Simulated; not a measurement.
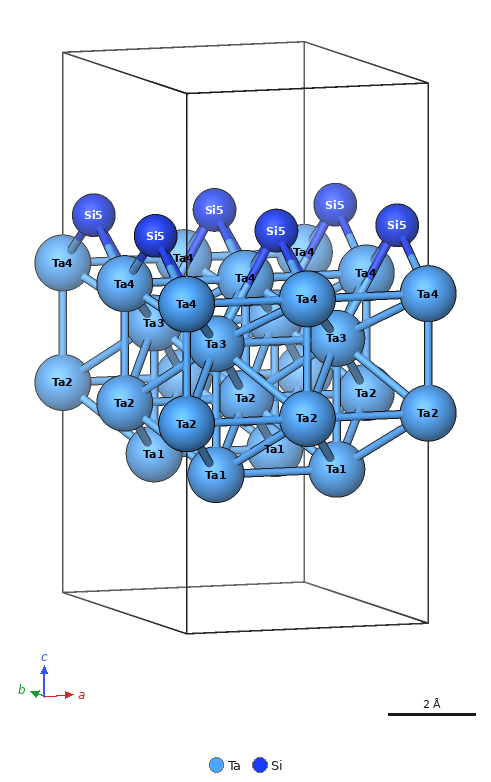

Fig. 1: The structure as given in the input (ball-and-stick view of the 2 × 2 repeat of the cell, with the vacuum cut short, seen slightly off an axis; atoms are numbered from 1 in the order of the input). An atom can appear more than once, as a periodic image.

## Run report: Ta4Si, geometry relaxation (part 1 of 2)

The run: geometry relaxation of Ta4Si (slab, 5 atoms in the cell). Method and program: DFT PBE, scalar-relativistic, plane waves, PAW, PAW set soft_1, no spin polarisation.

The structure derives from an entry of the Crystallography Open Database. The input holds or restrains some coordinates. Forces given for the steps count only the free coordinates. Figures and captions count atoms from 1; the log counts them from 0 in places.

## The input
```yaml
crystal:
  lattice:
    - [2.986180352, 0.0, 0.0]
    - [0.0, 4.2230967535, 0.0]
    - [0.0, 0.0, 19.7920392286]
  atoms:
    - { symbol: Ta, position: [0.5, 0.5, 0.2021014588] }
    - { symbol: Ta, position: [0.0, 0.0, 0.2775403844] }
    - { symbol: Ta, position: [0.5, 0.5, 0.3568510217] }
    - { symbol: Ta, position: [0.0, 0.0, 0.4189583061] }
    - { symbol: Si, position: [0.0, 0.5, 0.487672802] }
basis:
  ecutwfc: 420
kpoints:
  mp_grid: { grid: [9, 6, 1] }
hamiltonian:
  xc: pbe
  pseudopotentials: { kind: paw, paw: { folder: soft_1 } }
scf:
  occupations: { method: gaussian, width: 0.1 }
output:
  forces: true
  eigenvalues: true
  write_density: true
  write_potential: true
  elf: true
  volumetric_format: npy
relax:
  adjacent_minimum: "off"
  f_tol: 0.025
  max_steps: 16
  constraints: [{ sites: [0, 1, 2, 3] }, { sites: [4], fix: xy }]
efield:
  axis: 3
  dipole_correction: true
  ramp_width: 0.04
```

Launched with:
```bash
dft run input.yaml --threads 2 --pin off --max-ram 6144MiB --backend cpu --events-out ev --progress --plain --runs-dir out
```

## Log
```
Engine: dft, x86_64-unknown-linux-gnu
Pseudopotentials: kind: paw
Pseudopotential: Ta, paw, valence charge 13, recommended cutoff 420 eV (normal), [file]
Pseudopotential: Si, paw, valence charge 4, recommended cutoff 420 eV (normal), [file]
Functional definition: PBE
  parameter kappa = 0.804
  parameter beta = 0.06672455060314922
  exchange = pbe_x(kappa = kappa, mu = beta*pi^2/3)
  correlation = pbe_c(beta = beta)
Crystal: 5 atoms, lattice volume = 249.596 Å³
Basis set: ecut = 420 eV, 4845 PW (Γ), exchange–correlation on 40×60×270 points (8 copies of the dense FFT grid, shifted against one another)
Bands: 34, of which v1, the nominal top of the filled ones, is band 28 counted from 1 (27 counted from 0)
Symmetry: 4 space group operations
Space group: Pmm2 (ITA 25), of the structure as read, at distance tolerance 6.3e-5 Å
k-points: 20 of 54
Non-local potential: Ta, projectors of the file, l = 0: 3, l = 1: 2, l = 2: 2, l = 3: 1
Non-local potential: Si, projectors of the file, l = 0: 2, l = 1: 2, l = 2: 1
PAW form: soft (Blöchl's): semilocal exchange-correlation on the pseudo side does not see the compensation charge
PAW one-centre angular grid: Ta, 590 points (default); XC on 64 Gauss nodes
PAW one-centre angular grid: Si, 110 points (default); XC on 64 Gauss nodes
Initial density: superposition of atomic densities (neutral atoms: chi_scale 0, normalization atom)
Initial wavefunctions: pseudopotential atomic-orbital guess
Functional: x = pbe(κ = 0.804, μ = 0.2195149727645171), c = pbe(β = 0.06672455060314922)
SCF iter   1: F=—  HF=-40367.538393 eV  |F-HF|=—  |Δ(HF+E_count)|=         —  Δρ=3.93e-2  dr2=4.41e1  ethr=3.10e-3  p=0.000 e·Å  D=1.34e-7 V/Å  ΔV_dip=-0.00 eV  dr2_dipole=8.05e0  V_vac-E_F(+/−)=7.15/7.15 eV  ⟨swp⟩=9.2  Hψ=3565  notcnv=0
efield: sawtooth ramp at fractional position 0.8249 (placed from the atoms, in the widest stretch of the axis that holds none; the zero of the levels goes with the place), width 0.0400; the density the first Hamiltonian is built on has a dipole p = 0.000 e·Å; the dipole correction subtracts the counter field D = 1.34e-7 V/Å, which shifts the + side's vacuum level by -0.00 eV against the − side's; the planar-averaged density in the ramp window peaks in size at 4.7e-7 e/Å³
preconditioner: auto → LDOS  [metal: Δε(μ)=0.013 eV  Ē_g=4.159 eV  σ=0.100 eV  W_gap=0.07  n_scr=32 (ndim 8)  ℏωp=11.5 eV  f_vac=0.522  D(μ)=7.31/eV (n_scr^D=46)  β→1.0]
SCF iter   2: F=—  HF=-40367.071387 eV  |F-HF|=—  |Δ(HF+E_count)|=   4.67e-1  Δρ=4.05e-2  dr2=6.19e1  ethr=3.10e-3  p=-0.281 e·Å  D=-2.03e-1 V/Å  ΔV_dip=4.03 eV  dr2_dipole=2.05e1  V_vac-E_F(+/−)=4.53/0.51 eV  ⟨swp⟩=7.0  Hψ=2187  notcnv=0  defer=16
SCF iter   3: F=—  HF=-40364.276068 eV  |F-HF|=—  |Δ(HF+E_count)|=    2.80e0  Δρ=9.27e-3  dr2=2.74e-1  ethr=3.10e-3  p=-0.077 e·Å  D=-5.61e-2 V/Å  ΔV_dip=1.11 eV  dr2_dipole=4.02e-2  V_vac-E_F(+/−)=5.16/4.06 eV  ⟨swp⟩=5.0  Hψ=1830  notcnv=0  defer=10
SCF iter   4: F=—  HF=-40364.259679 eV  |F-HF|=—  |Δ(HF+E_count)|=   1.64e-2  Δρ=3.32e-3  dr2=4.01e-2  ethr=4.89e-4  p=-0.099 e·Å  D=-7.16e-2 V/Å  ΔV_dip=1.42 eV  dr2_dipole=8.17e-3  V_vac-E_F(+/−)=5.17/3.75 eV  ⟨swp⟩=3.6  Hψ=1306  notcnv=0  defer=9
SCF iter   5: F=—  HF=-40364.267186 eV  |F-HF|=—  |Δ(HF+E_count)|=   7.51e-3  Δρ=1.94e-3  dr2=1.15e-1  ethr=7.16e-5  p=-0.095 e·Å  D=-6.88e-2 V/Å  ΔV_dip=1.36 eV  dr2_dipole=4.38e-2  V_vac-E_F(+/−)=4.96/3.59 eV  ⟨swp⟩=2.9  Hψ=1051  notcnv=0  defer=7  recentre
SCF iter   6: F=—  HF=-40364.265213 eV  |F-HF|=—  |Δ(HF+E_count)|=   1.97e-3  Δρ=1.16e-3  dr2=6.57e-3  ethr=7.16e-5  p=-0.090 e·Å  D=-6.53e-2 V/Å  ΔV_dip=1.29 eV  dr2_dipole=1.41e-5  V_vac-E_F(+/−)=5.01/3.72 eV  ⟨swp⟩=2.0  Hψ=775  notcnv=0  defer=7
SCF iter   7: F=—  HF=-40364.265630 eV  |F-HF|=—  |Δ(HF+E_count)|=   4.17e-4  Δρ=3.02e-4  dr2=1.52e-3  ethr=1.17e-5  p=-0.087 e·Å  D=-6.30e-2 V/Å  ΔV_dip=1.25 eV  dr2_dipole=4.76e-4  V_vac-E_F(+/−)=4.95/3.70 eV  ⟨swp⟩=2.1  Hψ=928  notcnv=0  defer=7
SCF iter   8: F=—  HF=-40364.265668 eV  |F-HF|=—  |Δ(HF+E_count)|=   3.78e-5  Δρ=8.64e-5  dr2=2.51e-5  ethr=2.71e-6  p=-0.087 e·Å  D=-6.30e-2 V/Å  ΔV_dip=1.25 eV  dr2_dipole=6.07e-7  V_vac-E_F(+/−)=4.94/3.69 eV  ⟨swp⟩=1.9  Hψ=745  notcnv=0  defer=8
SCF iter   9: F=—  HF=-40364.265673 eV  |F-HF|=—  |Δ(HF+E_count)|=   5.90e-6  Δρ=3.67e-5  dr2=2.11e-5  ethr=2.79e-8  p=-0.087 e·Å  D=-6.30e-2 V/Å  ΔV_dip=1.25 eV  dr2_dipole=3.51e-6  V_vac-E_F(+/−)=4.93/3.69 eV  ⟨swp⟩=22.4  Hψ=7939  notcnv=0
SCF iter  10: F=-40364.265674 eV  HF=-40364.265674 eV  |F-HF|=4.60e-7  |Δ(HF+E_count)|=   6.54e-7  Δρ=9.74e-6  dr2=8.09e-7  ethr=2.79e-8  p=-0.087 e·Å  D=-6.30e-2 V/Å  ΔV_dip=1.25 eV  dr2_dipole=3.88e-8  V_vac-E_F(+/−)=4.93/3.69 eV  ⟨swp⟩=11.5  Hψ=5810  notcnv=0
SCF 1 converged in 10 iterations: F = -40364.265674 eV  dr2 = 8.09e-7
  greatest PAW one-centre occupation: 0.999 electrons in one spin orbital (limit 2), on the Ta atom at site 1 (counted from 0), in its partial waves of l = 0
relax step   1: F+E_penalty+E_count = -40364.26567366 eV  Δ(F+E_penalty+E_count) = +0.000e0 eV  max|allowed force component| = 3.962e-1 eV/Å  Δτ_max = 0.0000 Å  (10 SCF iters, dr2 threshold 1.56e-5 eV, accepted)
Initial density: handed on by an earlier stage of this run
Initial wavefunctions: those handed on with the density
iter 1 solved again at ethr=3.73e-4 eV; its pass at ethr=3.10e-3 eV (dr2=2.09e-1 eV) is discarded
SCF iter   1: F=—  HF=-40364.287326 eV  |F-HF|=—  |Δ(HF+E_count)|=         —  Δρ=2.44e-3  dr2=2.02e-1  ethr=3.73e-4  p=-0.087 e·Å  D=-6.30e-2 V/Å  ΔV_dip=1.25 eV  dr2_dipole=7.05e-2  V_vac-E_F(+/−)=4.90/3.65 eV  ⟨swp⟩=1.1  Hψ=2139  notcnv=0  defer=6
efield: sawtooth ramp at fractional position 0.8249 (handed on by an earlier solve), width 0.0400; the density the first Hamiltonian is built on has a dipole p = -0.087 e·Å; the dipole correction subtracts the counter field D = -6.30e-2 V/Å, which shifts the + side's vacuum level by +1.25 eV against the − side's; the planar-averaged density in the ramp window peaks in size at 3.4e-6 e/Å³
preconditioner: auto → LDOS  [metal: Δε(μ)=0.014 eV  Ē_g=3.666 eV  σ=0.100 eV  W_gap=0.08  n_scr=32 (ndim 8)  ℏωp=11.5 eV  f_vac=0.528  D(μ)=6.14/eV (n_scr^D=32)  β→1.0]
SCF iter   2: F=—  HF=-40364.280431 eV  |F-HF|=—  |Δ(HF+E_count)|=   6.90e-3  Δρ=1.19e-3  dr2=1.43e-2  ethr=3.60e-4  p=-0.086 e·Å  D=-6.26e-2 V/Å  ΔV_dip=1.24 eV  dr2_dipole=1.03e-3  V_vac-E_F(+/−)=4.92/3.68 eV  ⟨swp⟩=1.8  Hψ=730  notcnv=0  defer=6
SCF iter   3: F=—  HF=-40364.279180 eV  |F-HF|=—  |Δ(HF+E_count)|=   1.25e-3  Δρ=3.70e-4  dr2=1.53e-3  ethr=2.55e-5  p=-0.082 e·Å  D=-5.93e-2 V/Å  ΔV_dip=1.17 eV  dr2_dipole=3.51e-5  V_vac-E_F(+/−)=4.85/3.68 eV  ⟨swp⟩=2.3  Hψ=923  notcnv=0  defer=6
SCF iter   4: F=—  HF=-40364.278937 eV  |F-HF|=—  |Δ(HF+E_count)|=   2.43e-4  Δρ=9.04e-5  dr2=4.71e-5  ethr=2.73e-6  p=-0.083 e·Å  D=-6.02e-2 V/Å  ΔV_dip=1.19 eV  dr2_dipole=1.73e-5  V_vac-E_F(+/−)=4.87/3.68 eV  ⟨swp⟩=2.7  Hψ=957  notcnv=0  defer=6
iter 5 did not close the SCF: its close was put off until two iterations running show no level that it waits for move by more than its bar (scf_convergence_deferred on its scf_iter line)
SCF iter   5: F=-40364.278936 eV  HF=-40364.278940 eV  |F-HF|=3.78e-6  |Δ(HF+E_count)|=   2.83e-6  Δρ=2.71e-5  dr2=5.60e-6  ethr=1.75e-8  p=-0.083 e·Å  D=-5.99e-2 V/Å  ΔV_dip=1.19 eV  dr2_dipole=1.59e-7  V_vac-E_F(+/−)=4.87/3.68 eV  ⟨swp⟩=19.4  Hψ=7589  notcnv=0
SCF iter   6: F=-40364.278940 eV  HF=-40364.278940 eV  |F-HF|=1.21e-7  |Δ(HF+E_count)|=   6.16e-8  Δρ=8.23e-6  dr2=4.07e-7  ethr=1.00e-8  p=-0.083 e·Å  D=-6.00e-2 V/Å  ΔV_dip=1.19 eV  dr2_dipole=5.98e-10  V_vac-E_F(+/−)=4.87/3.68 eV  ⟨swp⟩=10.8  Hψ=5789  notcnv=0
SCF 2 converged in 6 iterations: F = -40364.278940 eV  dr2 = 4.07e-7
relax step   2: F+E_penalty+E_count = -40364.27893953 eV  Δ(F+E_penalty+E_count) = -1.327e-2 eV  max|allowed force component| = 6.252e-2 eV/Å  Δτ_max = 0.0816 Å  (6 SCF iters, dr2 threshold 9.81e-6 eV, accepted)
SCF iter   1: F=—  HF=-40364.279485 eV  |F-HF|=—  |Δ(HF+E_count)|=         —  Δρ=3.64e-4  dr2=4.66e-3  ethr=7.98e-5  p=-0.083 e·Å  D=-6.00e-2 V/Å  ΔV_dip=1.19 eV  dr2_dipole=1.69e-3  V_vac-E_F(+/−)=4.87/3.69 eV  ⟨swp⟩=1.6  Hψ=1051  notcnv=0  defer=2
efield: sawtooth ramp at fractional position 0.8249 (handed on by an earlier solve), width 0.0400; the density the first Hamiltonian is built on has a dipole p = -0.083 e·Å; the dipole correction subtracts the counter field D = -6.00e-2 V/Å, which shifts the + side's vacuum level by +1.19 eV against the − side's; the planar-averaged density in the ramp window peaks in size at 3.3e-6 e/Å³
preconditioner: auto → LDOS  [metal: Δε(μ)=0.011 eV  Ē_g=3.676 eV  σ=0.100 eV  W_gap=0.06  n_scr=32 (ndim 8)  ℏωp=11.5 eV  f_vac=0.528  D(μ)=7.05/eV (n_scr^D=46)  β→1.0]
SCF iter   2: F=—  HF=-40364.279359 eV  |F-HF|=—  |Δ(HF+E_count)|=   1.26e-4  Δρ=1.40e-4  dr2=9.51e-5  ethr=8.32e-6  p=-0.083 e·Å  D=-6.02e-2 V/Å  ΔV_dip=1.19 eV  dr2_dipole=6.07e-6  V_vac-E_F(+/−)=4.87/3.68 eV  ⟨swp⟩=1.3  Hψ=846  notcnv=0  defer=2
SCF iter   3: F=—  HF=-40364.279313 eV  |F-HF|=—  |Δ(HF+E_count)|=   4.63e-5  Δρ=6.80e-5  dr2=3.93e-5  ethr=1.70e-7  p=-0.084 e·Å  D=-6.06e-2 V/Å  ΔV_dip=1.20 eV  dr2_dipole=1.63e-7  V_vac-E_F(+/−)=4.88/3.68 eV  ⟨swp⟩=3.4  Hψ=1283  notcnv=0  defer=2
SCF iter   4: F=—  HF=-40364.279307 eV  |F-HF|=—  |Δ(HF+E_count)|=   6.02e-6  Δρ=1.39e-5  dr2=1.71e-6  ethr=7.02e-8  p=-0.083 e·Å  D=-6.04e-2 V/Å  ΔV_dip=1.20 eV  dr2_dipole=5.57e-7  V_vac-E_F(+/−)=4.88/3.68 eV  ⟨swp⟩=2.0  Hψ=908  notcnv=0  defer=2
SCF iter   5: F=-40364.279307 eV  HF=-40364.279307 eV  |F-HF|=2.98e-8  |Δ(HF+E_count)|=   3.95e-7  Δρ=3.39e-6  dr2=7.37e-8  ethr=1.79e-10  p=-0.083 e·Å  D=-6.05e-2 V/Å  ΔV_dip=1.20 eV  dr2_dipole=1.46e-8  V_vac-E_F(+/−)=4.88/3.68 eV  ⟨swp⟩=13.2  Hψ=6137  notcnv=0
SCF 3 converged in 5 iterations: F = -40364.279307 eV  dr2 = 7.37e-8
relax step   3: F+E_penalty+E_count = -40364.27930706 eV  Δ(F+E_penalty+E_count) = -3.675e-4 eV  max|allowed force component| = 2.465e-3 eV/Å  Δτ_max = 0.0121 Å  (5 SCF iters, accepted)
```

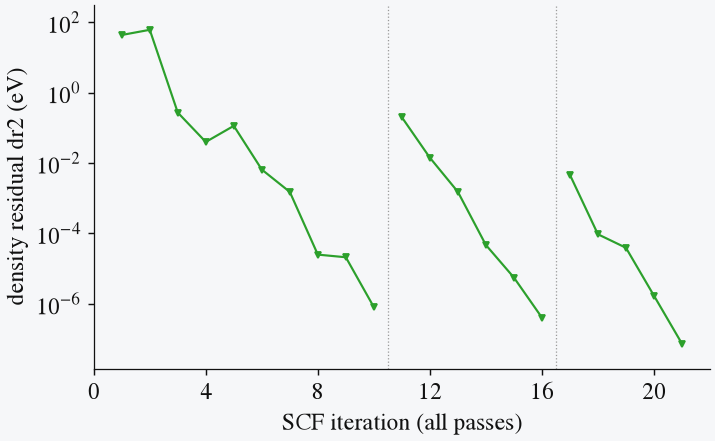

Fig. 2: Convergence of the self-consistent field: density residual dr2 against the SCF iteration. The dotted lines part the SCF passes of the relaxation: geometry steps, rejected trials and re-solves on a re-selected basis. The passes take 10, 6 and 5 iterations.

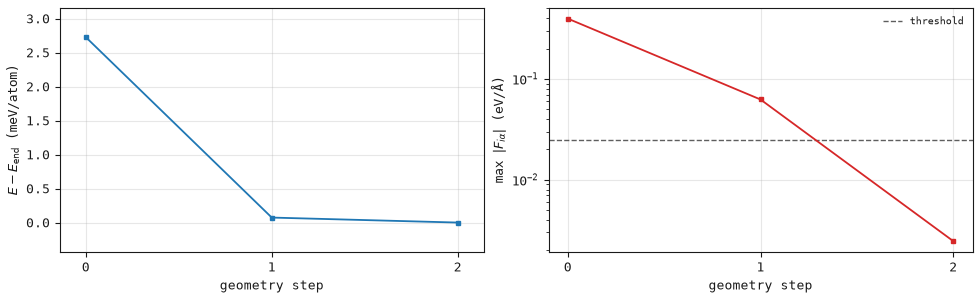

Fig. 3: Progress of the restrained relaxation, step by step (the first geometry is step 0 here and step 1 in the log).

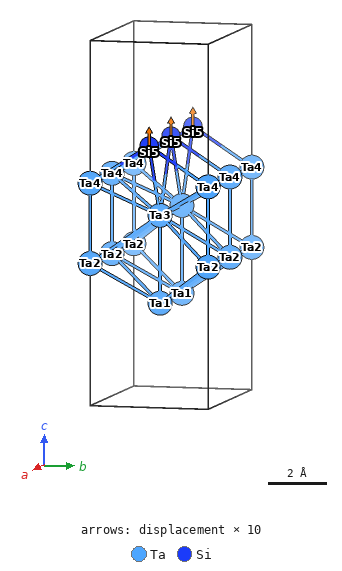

Fig. 4: The starting structure with the displacements as orange arrows, magnified 10 times (ball-and-stick view of the 2 × 1 repeat of the cell, with the vacuum cut short, seen slightly off an axis). The largest move is that of Si5, 0.069 Å. Ta stays in place. The cell stays as it was. Among the contacts that change: Ta3–Si5 2.989 → 3.049 Å, Ta4–Si5 2.512 → 2.550 Å. Among the angles that change: Ta4–Si5–Ta4 114.4° → 111.8°. Over 2 geometry steps the energy falls by 2.7 meV per atom. The largest force component goes from 0.4 to 0.0025 eV/Å. (Atoms are counted from 1 in the order of the input.)

Run time: the PBE relaxation behind this (5 atoms in its input) took 19 s of wall time on 2 threads of Intel Xeon 6975P-C (Granite Rapids), with a peak memory of 0.55 GiB. The host was shared, so the time is rough. The program was a development build.
